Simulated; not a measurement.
# TiC: electrical resistivity against temperature

TiC in the cubic space group Fm3̄m, with a = 4.333 Å. Computed with PBE: phonons by linear response on 4 × 4 × 4 wavevectors and couplings interpolated to a 28 × 28 × 28 mesh, at the computed lattice constants.

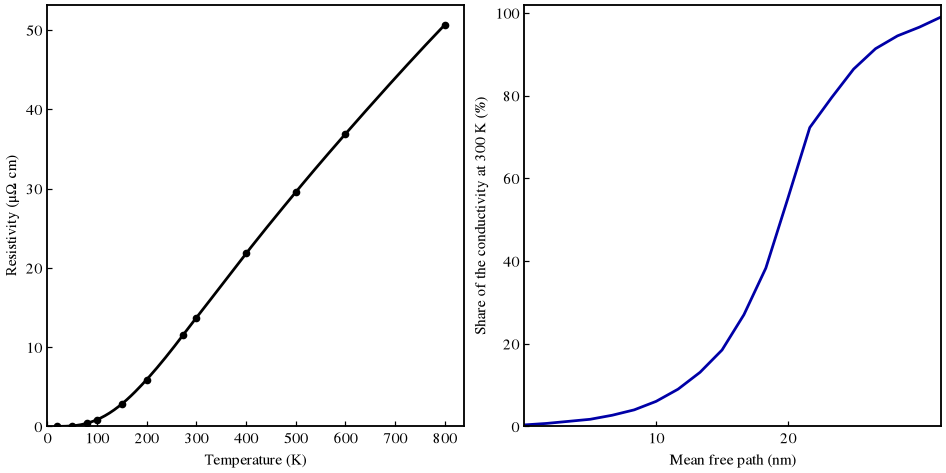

At 300 K scattering by phonons gives 13.7 μΩ cm. At 300 K electrons with mean free paths under 19 nm carry half of the current; wires thinner than that conduct clearly worse than the bulk. Between the two finest meshes of electron states the value at 300 K still changes by 4 %. Impurities, defects and surfaces, which add to the resistivity of a real sample, are left out.

Measured cost: 35 s on 1 × NVIDIA GB200 (shared by up to 2 runs) with 16 threads of Arm Neoverse V2, shared host (DFPT phonons and electron-phonon coupling, PBE, TiC, 2 atoms, k-mesh 20×20×20, cutoff 420 eV, q-mesh 4×4×4, dense mesh 28×28×28).
